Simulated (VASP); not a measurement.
# Bands of Fe₂As along high-symmetry lines by spin

Fe₂As (space group P4/nmm, No. 129), with a = 3.588 Å and c = 5.755 Å. Calculated in VASP with the PBEsol functional (6 × 6 × 4 k-points). The cell of 6 atoms carries a moment of 6.56 μB. Zero is the Fermi level, the same for both spins.

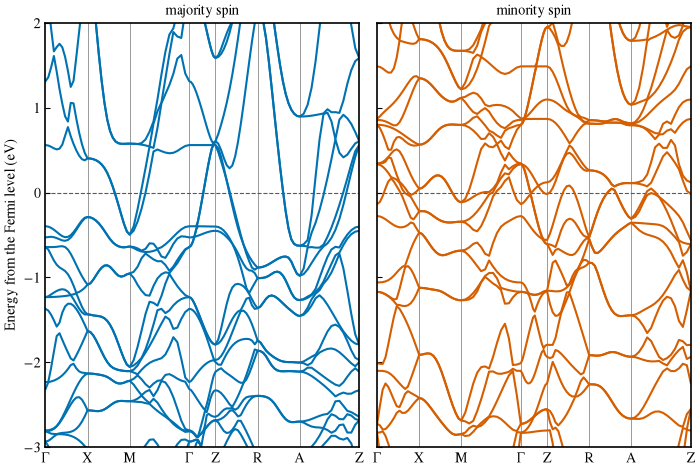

Four majority bands cross the Fermi level. Four minority bands cross the Fermi level. The bands are those of this one magnetic state; whether another order of the moments lies lower isn't tested here. Spin–orbit coupling isn't included.

Measured cost: 28 s on 8 MPI ranks of Intel Xeon 6975P-C (Granite Rapids), shared host (VASP, SCF and bands, PBEsol, spin-polarised, Fe2As, 6 atoms, k-mesh 6×6×4, cutoff 400 eV).
